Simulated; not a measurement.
# Geometry relaxation of Si (charge −2) (part 1 of 2)

System: Si (defect cell, 15 atoms in the cell, total charge −2).
Method: DFT LDA, scalar-relativistic, plane waves, PAW, no spin polarisation.

The structure derives from a Materials Project entry. It belongs to a series of runs on one base structure; here: Si on a Si site beside a Si vacancy, charge -2, atoms relaxed. Figures and captions count atoms from 1; the log counts them from 0 in places.

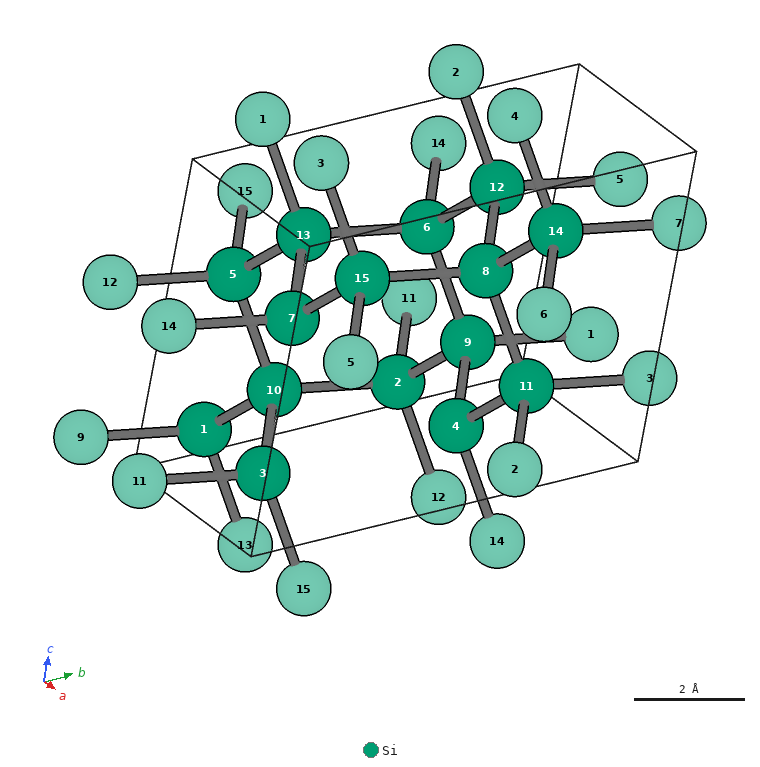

**Figure 1.** The starting structure (ball-and-stick view of the cell of the calculation, seen slightly off an axis; neighbours outside the cell are drawn fainter; atoms are numbered from 1 in the order of the input).

Input:
```yaml
crystal:
  lattice:
    - [0.0, 5.4019422852, -5.4019422852]
    - [5.4019422852, 5.4019422852, 0.0]
    - [5.4019422852, 0.0, -5.4019422852]
  atoms:
    - { symbol: Si, position: [0.125, 0.125, 0.125] }
    - { symbol: Si, position: [0.125, 0.625, 0.125] }
    - { symbol: Si, position: [0.625, 0.125, 0.125] }
    - { symbol: Si, position: [0.625, 0.625, 0.125] }
    - { symbol: Si, position: [0.125, 0.125, 0.625] }
    - { symbol: Si, position: [0.125, 0.625, 0.625] }
    - { symbol: Si, position: [0.625, 0.125, 0.625] }
    - { symbol: Si, position: [0.625, 0.625, 0.625] }
    - { symbol: Si, position: [0.25, 0.75, 0.25] }
    - { symbol: Si, position: [0.25, 0.25, 0.25] }
    - { symbol: Si, position: [0.75, 0.75, 0.25] }
    - { symbol: Si, position: [0.25, 0.75, 0.75] }
    - { symbol: Si, position: [0.25, 0.25, 0.75] }
    - { symbol: Si, position: [0.75, 0.75, 0.75] }
    - { symbol: Si, position: [0.75, 0.25, 0.75] }
total_charge: -2
basis:
  ecutwfc: 420
  xc_grid: 2
kpoints:
  mp_grid: { grid: [3, 3, 3], shift: [0.0, 0.0, 0.0] }
hamiltonian:
  xc: lda
scf:
  occupations: { method: gaussian, width: 0.02 }
output:
  forces: true
  stress: false
  eigenvalues: true
  write_density: true
  write_potential: true
  elf: true
  volumetric_format: npy
relax:
  adjacent_minimum: "off"
  f_tol: 0.02
  max_steps: 60
```

Command:
```bash
dft run input.yaml --threads 4 --pin off --max-ram 10240MiB --backend cpu --events-out ev --progress --plain --runs-dir out
```

Output:
```
Engine: dft, aarch64-unknown-linux-gnu
Pseudopotentials: kind: paw
Pseudopotential: Si, paw, valence charge 4, recommended cutoff 420 eV (normal), Si.paw
Functional definition: SPW92
  exchange = slater_x
  correlation = pw_c
Crystal: 15 atoms, lattice volume = 315.268 Å³
Basis set: ecut = 420 eV, 6183 PW (Γ), exchange–correlation on 108×108×108 points (8 copies of the dense FFT grid, shifted against one another)
Bands: 46, of which v1, the nominal top of the filled ones, is band 31 counted from 1 (30 counted from 0)
Symmetry: 24 space group operations
Space group: F-43m (ITA 216), of the structure as read, at distance tolerance 6.8e-5 Å
k-points: 4 of 27 (time reversal used)
Non-local potential: Si, projectors of the file, l = 0: 2, l = 1: 2, l = 2: 2
PAW form: soft (Blöchl's): semilocal exchange-correlation on the pseudo side does not see the compensation charge
PAW frozen core: Si, regenerated for the run's functional, and the local potential with it (the file was generated under x = pbe(κ = 0.804, μ = 0.2195149727645171), c = pbe(β = 0.06672455060314922))
PAW one-centre angular grid: Si, 110 points (default); XC on 64 Gauss nodes
Initial density: superposition of atomic densities (neutral atoms scaled as one to the charged cell's electrons: chi_scale 0, normalization atom), corrected by the library's trained network
Initial wavefunctions: pseudopotential atomic-orbital guess
Functional: x = slater, c = lda
SCF iter   1: F=—  HF=-9114.567798 eV  |F-HF|=—  |Δ(HF+E_count)|=         —  Δρ=1.22e-2  dr2=1.61e0  ethr=1.77e-3  ⟨swp⟩=6.8  Hψ=935  notcnv=0  defer=5
preconditioner: auto → Resta (q_TF=auto, 2.081 Å⁻¹)  ε∞=5.7  [insulator: Δε(μ)=0.084 eV  Ē_g=7.585 eV  σ=0.020 eV  W_gap=0.67  n_scr=58 (ndim 8)  ℏωp=16.5 eV  f_vac=0.000  D(μ)=16.56/eV (n_scr^D=168)  ε∞_Penn≈5.7]
SCF iter   2: F=—  HF=-9114.287454 eV  |F-HF|=—  |Δ(HF+E_count)|=   2.80e-1  Δρ=4.92e-3  dr2=1.72e-1  ethr=1.77e-3  ⟨swp⟩=2.0  Hψ=234  notcnv=0  defer=11
SCF iter   3: F=—  HF=-9114.242461 eV  |F-HF|=—  |Δ(HF+E_count)|=   4.50e-2  Δρ=1.63e-3  dr2=2.58e-2  ethr=2.78e-4  ⟨swp⟩=2.2  Hψ=247  notcnv=0  defer=28
SCF iter   4: F=—  HF=-9114.236093 eV  |F-HF|=—  |Δ(HF+E_count)|=   6.37e-3  Δρ=3.61e-4  dr2=7.58e-4  ethr=4.15e-5  ⟨swp⟩=2.0  Hψ=257  notcnv=0  defer=28
SCF iter   5: F=—  HF=-9114.236142 eV  |F-HF|=—  |Δ(HF+E_count)|=   4.92e-5  Δρ=1.58e-4  dr2=2.38e-4  ethr=1.22e-6  ⟨swp⟩=2.2  Hψ=290  notcnv=0  defer=28
SCF iter   6: F=-9114.236119 eV  HF=-9114.236121 eV  |F-HF|=2.07e-6  |Δ(HF+E_count)|=   2.12e-5  Δρ=2.11e-5  dr2=3.45e-6  ethr=1.61e-8  ⟨swp⟩=17.2  Hψ=1736  notcnv=0
SCF 1 converged in 6 iterations: F = -9114.236119 eV  dr2 = 3.45e-6
  greatest PAW one-centre occupation: 0.669 electrons in one spin orbital (limit 2), on the Si atom at site 2 (counted from 0), in its partial waves of l = 0
relax step   1: F+E_penalty+E_count = -9114.23611880 eV  Δ(F+E_penalty+E_count) = +0.000e0 eV  max|allowed force component| = 4.515e-1 eV/Å  Δτ_max = 0.0000 Å  (6 SCF iters, dr2 threshold 1.00e-5 eV, accepted)
Initial density: handed on by an earlier stage of this run
Initial wavefunctions: those handed on with the density
iter 1 solved again at ethr=6.19e-5 eV; its pass at ethr=3.10e-3 eV (dr2=3.84e-2 eV) is discarded
SCF iter   1: F=—  HF=-9114.619341 eV  |F-HF|=—  |Δ(HF+E_count)|=         —  Δρ=3.17e-3  dr2=3.78e-2  ethr=6.19e-5  ⟨swp⟩=1.8  Hψ=711  notcnv=0  defer=30
preconditioner: auto → Resta (q_TF=auto, 2.081 Å⁻¹)  ε∞=5.7  [insulator: Δε(μ)=0.065 eV  Ē_g=7.578 eV  σ=0.020 eV  W_gap=0.92  n_scr=58 (ndim 8)  ℏωp=16.5 eV  f_vac=0.000  D(μ)=9.73/eV (n_scr^D=64)  ε∞_Penn≈5.7]
SCF iter   2: F=—  HF=-9114.612934 eV  |F-HF|=—  |Δ(HF+E_count)|=   6.41e-3  Δρ=1.64e-3  dr2=6.66e-3  ethr=6.10e-5  ⟨swp⟩=2.0  Hψ=236  notcnv=0  defer=30
SCF iter   3: F=—  HF=-9114.611888 eV  |F-HF|=—  |Δ(HF+E_count)|=   1.05e-3  Δρ=3.70e-4  dr2=4.56e-4  ethr=1.07e-5  ⟨swp⟩=2.2  Hψ=269  notcnv=0  defer=30
SCF iter   4: F=—  HF=-9114.611862 eV  |F-HF|=—  |Δ(HF+E_count)|=   2.61e-5  Δρ=7.11e-5  dr2=5.68e-5  ethr=7.35e-7  ⟨swp⟩=2.8  Hψ=282  notcnv=0  defer=30
SCF iter   5: F=—  HF=-9114.611861 eV  |F-HF|=—  |Δ(HF+E_count)|=   1.32e-6  Δρ=4.15e-5  dr2=2.55e-5  ethr=2.06e-8  ⟨swp⟩=17.8  Hψ=1853  notcnv=0
SCF iter   6: F=-9114.611857 eV  HF=-9114.611858 eV  |F-HF|=1.16e-6  |Δ(HF+E_count)|=   2.37e-6  Δρ=1.12e-5  dr2=1.50e-6  ethr=2.06e-8  ⟨swp⟩=11.2  Hψ=1230  notcnv=0
SCF 2 converged in 6 iterations: F = -9114.611857 eV  dr2 = 1.50e-6
  greatest PAW one-centre occupation: 0.671 electrons in one spin orbital (limit 2), on the Si atom at site 0 (counted from 0), in its partial waves of l = 0
relax step   2: F+E_penalty+E_count = -9114.61185733 eV  Δ(F+E_penalty+E_count) = -3.757e-1 eV  max|allowed force component| = 2.806e-1 eV/Å  Δτ_max = 0.1399 Å  (6 SCF iters, dr2 threshold 1.27e-5 eV, accepted)
SCF iter   1: F=—  HF=-9114.721391 eV  |F-HF|=—  |Δ(HF+E_count)|=         —  Δρ=5.58e-3  dr2=1.96e-1  ethr=1.31e-3  ⟨swp⟩=5.5  Hψ=656  notcnv=0  defer=4
preconditioner: auto → Resta (q_TF=auto, 2.081 Å⁻¹)  ε∞=5.8  [insulator: Δε(μ)=0.114 eV  Ē_g=7.480 eV  σ=0.020 eV  W_gap=0.84  n_scr=58 (ndim 8)  ℏωp=16.5 eV  f_vac=0.000  D(μ)=16.31/eV (n_scr^D=168)  ε∞_Penn≈5.8]
SCF iter   2: F=—  HF=-9114.677299 eV  |F-HF|=—  |Δ(HF+E_count)|=   4.41e-2  Δρ=3.12e-3  dr2=5.15e-2  ethr=3.16e-4  ⟨swp⟩=1.8  Hψ=225  notcnv=0  defer=23
SCF iter   3: F=—  HF=-9114.664291 eV  |F-HF|=—  |Δ(HF+E_count)|=   1.30e-2  Δρ=6.11e-4  dr2=2.37e-3  ethr=8.30e-5  ⟨swp⟩=2.8  Hψ=267  notcnv=0  defer=31
SCF iter   4: F=—  HF=-9114.664104 eV  |F-HF|=—  |Δ(HF+E_count)|=   1.87e-4  Δρ=2.72e-4  dr2=1.02e-3  ethr=3.82e-6  ⟨swp⟩=2.0  Hψ=280  notcnv=0  defer=31
SCF iter   5: F=—  HF=-9114.663929 eV  |F-HF|=—  |Δ(HF+E_count)|=   1.75e-4  Δρ=9.64e-5  dr2=1.31e-4  ethr=1.65e-6  ⟨swp⟩=2.0  Hψ=199  notcnv=0  defer=31
SCF iter   6: F=-9114.663903 eV  HF=-9114.663907 eV  |F-HF|=3.48e-6  |Δ(HF+E_count)|=   2.25e-5  Δρ=1.83e-5  dr2=4.42e-6  ethr=7.94e-9  ⟨swp⟩=15.8  Hψ=1666  notcnv=0
SCF 3 converged in 6 iterations: F = -9114.663903 eV  dr2 = 4.42e-6
  greatest PAW one-centre occupation: 0.675 electrons in one spin orbital (limit 2), on the Si atom at site 6 (counted from 0), in its partial waves of l = 0
relax step   3: F+E_penalty+E_count = -9114.66390320 eV  Δ(F+E_penalty+E_count) = -5.205e-2 eV  max|allowed force component| = 3.620e-1 eV/Å  Δτ_max = 0.1950 Å  (6 SCF iters, dr2 threshold 4.92e-6 eV, accepted)
SCF iter   1: F=—  HF=-9114.770670 eV  |F-HF|=—  |Δ(HF+E_count)|=         —  Δρ=2.79e-3  dr2=5.36e-2  ethr=6.03e-4  ⟨swp⟩=4.2  Hψ=508  notcnv=0  defer=38
preconditioner: auto → Resta (q_TF=auto, 2.081 Å⁻¹)  ε∞=5.8  [insulator: Δε(μ)=0.096 eV  Ē_g=7.545 eV  σ=0.020 eV  W_gap=0.83  n_scr=58 (ndim 8)  ℏωp=16.5 eV  f_vac=0.000  D(μ)=15.72/eV (n_scr^D=136)  ε∞_Penn≈5.8]
SCF iter   2: F=—  HF=-9114.758901 eV  |F-HF|=—  |Δ(HF+E_count)|=   1.18e-2  Δρ=1.58e-3  dr2=1.31e-2  ethr=8.65e-5  ⟨swp⟩=2.8  Hψ=254  notcnv=0  defer=32
SCF iter   3: F=—  HF=-9114.755764 eV  |F-HF|=—  |Δ(HF+E_count)|=   3.14e-3  Δρ=3.69e-4  dr2=1.10e-3  ethr=2.12e-5  ⟨swp⟩=3.0  Hψ=299  notcnv=0  defer=32
SCF iter   4: F=—  HF=-9114.755756 eV  |F-HF|=—  |Δ(HF+E_count)|=   8.20e-6  Δρ=2.43e-4  dr2=9.48e-4  ethr=1.77e-6  ⟨swp⟩=2.0  Hψ=255  notcnv=0  defer=32
SCF iter   5: F=—  HF=-9114.755625 eV  |F-HF|=—  |Δ(HF+E_count)|=   1.31e-4  Δρ=1.06e-4  dr2=1.66e-4  ethr=1.53e-6  ⟨swp⟩=1.2  Hψ=154  notcnv=0  defer=32
SCF iter   6: F=-9114.755589 eV  HF=-9114.755597 eV  |F-HF|=8.16e-6  |Δ(HF+E_count)|=   2.73e-5  Δρ=2.60e-5  dr2=9.68e-6  ethr=8.16e-8  ⟨swp⟩=17.0  Hψ=1676  notcnv=0
SCF 4 converged in 6 iterations: F = -9114.755589 eV  dr2 = 9.68e-6
  greatest PAW one-centre occupation: 0.674 electrons in one spin orbital (limit 2), on the Si atom at site 0 (counted from 0), in its partial waves of l = 0
relax step   4: F+E_penalty+E_count = -9114.75558933 eV  Δ(F+E_penalty+E_count) = -9.169e-2 eV  max|allowed force component| = 6.652e-2 eV/Å  Δτ_max = 0.0686 Å  (6 SCF iters, dr2 threshold 5.06e-5 eV, accepted)
SCF iter   1: F=—  HF=-9114.758996 eV  |F-HF|=—  |Δ(HF+E_count)|=         —  Δρ=5.39e-4  dr2=1.31e-3  ethr=1.93e-5  ⟨swp⟩=3.0  Hψ=453  notcnv=0  defer=32
preconditioner: auto → Resta (q_TF=auto, 2.081 Å⁻¹)  ε∞=5.8  [insulator: Δε(μ)=0.117 eV  Ē_g=7.530 eV  σ=0.020 eV  W_gap=0.85  n_scr=58 (ndim 8)  ℏωp=16.5 eV  f_vac=0.000  D(μ)=16.90/eV (n_scr^D=168)  ε∞_Penn≈5.8]
SCF iter   2: F=—  HF=-9114.758767 eV  |F-HF|=—  |Δ(HF+E_count)|=   2.30e-4  Δρ=2.57e-4  dr2=1.89e-4  ethr=2.12e-6  ⟨swp⟩=1.0  Hψ=216  notcnv=0  defer=32
SCF iter   3: F=—  HF=-9114.758730 eV  |F-HF|=—  |Δ(HF+E_count)|=   3.68e-5  Δρ=9.64e-5  dr2=3.21e-5  ethr=3.04e-7  ⟨swp⟩=1.8  Hψ=191  notcnv=0  defer=32
SCF iter   4: F=—  HF=-9114.758685 eV  |F-HF|=—  |Δ(HF+E_count)|=   4.46e-5  Δρ=1.26e-5  dr2=6.54e-7  ethr=5.18e-8  ⟨swp⟩=2.0  Hψ=247  notcnv=0  defer=32
SCF iter   5: F=-9114.758685 eV  HF=-9114.758685 eV  |F-HF|=2.76e-8  |Δ(HF+E_count)|=   6.63e-8  Δρ=3.27e-6  dr2=7.13e-8  ethr=1.61e-10  ⟨swp⟩=14.2  Hψ=1386  notcnv=0
SCF 5 converged in 5 iterations: F = -9114.758685 eV  dr2 = 7.13e-8
  greatest PAW one-centre occupation: 0.674 electrons in one spin orbital (limit 2), on the Si atom at site 2 (counted from 0), in its partial waves of l = 0
relax step   5: F+E_penalty+E_count = -9114.75868522 eV  Δ(F+E_penalty+E_count) = -3.096e-3 eV  max|allowed force component| = 1.240e-2 eV/Å  Δτ_max = 0.0096 Å  (5 SCF iters, accepted)
```

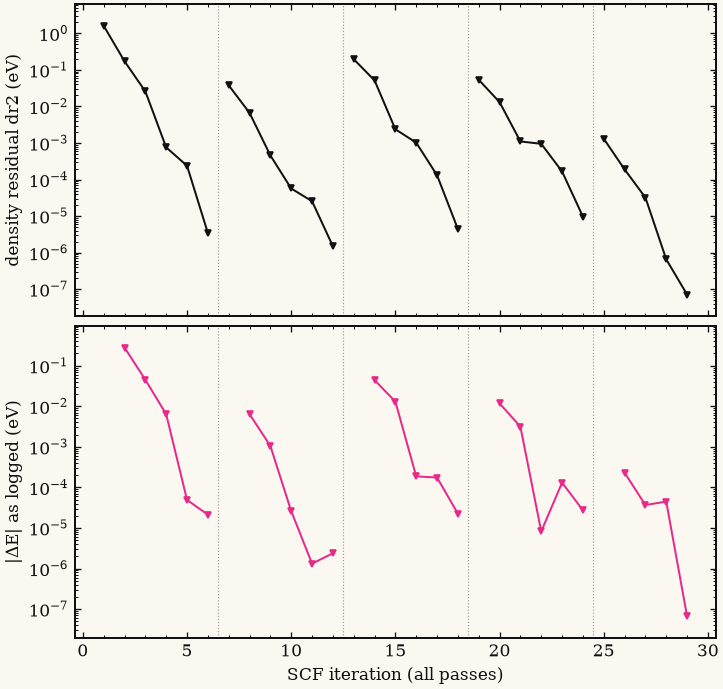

**Figure 2.** Convergence of the self-consistent field: density residual dr2 and size of the energy change against the SCF iteration. The dotted lines part the SCF passes of the relaxation: geometry steps, rejected trials and re-solves on a re-selected basis. The 5 passes take 5 to 6 iterations each, 29 in all.

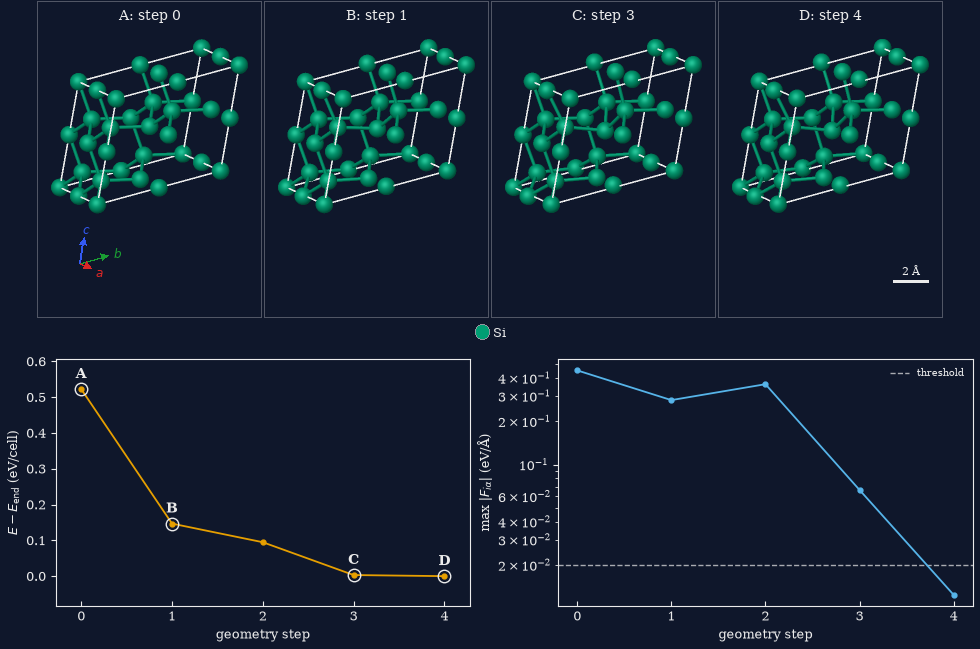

**Figure 3.** Frames of the relaxation (ball-and-stick view of the cell of the calculation (origin shifted), seen slightly off an axis) above the curves, on which the letters mark them (the first geometry is step 0 here and step 1 in the log).

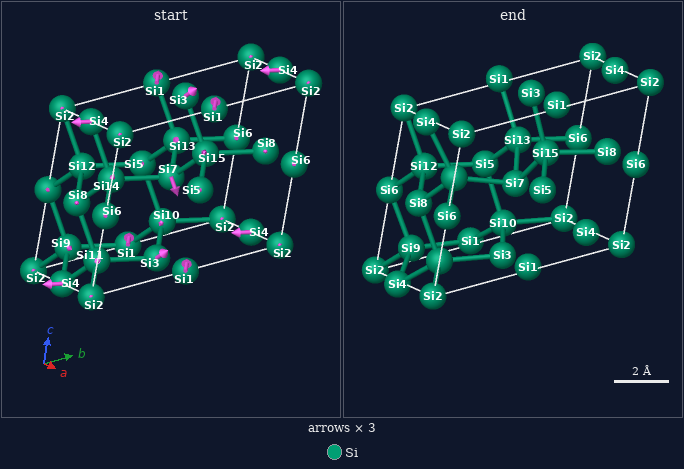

**Figure 4.** Before (left) and after (right) the relaxation, at one scale (ball-and-stick view of the cell of the calculation (origin shifted), seen slightly off an axis). The pink arrows give the displacements, magnified 3 times. The largest moves, 0.26 Å, are those of Si1, Si3, Si4 and Si7. The cell stays as it was. Among the contacts that change: Si1–Si10 2.339 → 2.405 Å, Si2–Si10 2.339 → 2.372 Å. Among the angles that change: Si4–Si14–Si7 109.5° → 124.1°, Si13–Si7–Si14 109.5° → 101.3°, Si6–Si14–Si8 109.5° → 105.4°. After 4 geometry steps the energy has fallen by 0.523 eV per cell of the calculation. Largest force component: 0.45 eV/Å at the start, 0.012 eV/Å at the end. (Atoms are counted from 1 in the order of the input.)

```
SCF converged after 5 iterations
Free energy (F): -9114.758685 eV
Harris-Foulkes:  -9114.758685 eV  (|F-HF|=2.76e-8)
Internal energy: -9114.755362 eV  (E = F + TS)
E sigma→0 (E₀):  -9114.757023 eV
Entropy (-TS):   -0.003324 eV (-0.222 meV/atom)
Fermi energy:    6.231798 eV
--- Per-component energies (eV) ---
  E_band       = 48.809518
  E_kinetic    = 616.309748
  E_local      = -438.407132  (includes V_loc(G=0)·N_el)
  E_nonlocal   = 410.237096
  E_hartree    = 112.953422
  E_xc         = -835.114487
  E_vxc        = -723.388246  (∫ρ·V_xc dr)
  E_paw        = -7290.856399  (= ΣΔE_a)
  E_vpaw       = -41.848387  (= ΣTr[D̂ρ^β])
  E_aug_tail   = 0.000090  (compensation charges beyond the density's cutoff)
  E_ewald      = -1691.142661
  E_core_change = 1.264961  (= ΣΔE_core)
  E_smearing   = -0.003324  (= −TS)
  E_closure    = 0.000000  (closes the sum)
  E_deformation_potential = -23.945466  (in the stress; not in F)
  Σ components = -9114.758685   (vs F -9114.758685, Δ=0.00e0)
```

Run time: the LDA relaxation behind this (15 atoms in its input) took 10 s on 4 threads of Arm Neoverse V1, with a peak memory of 0.57 GiB. The host was shared with other jobs. The program was a development build.
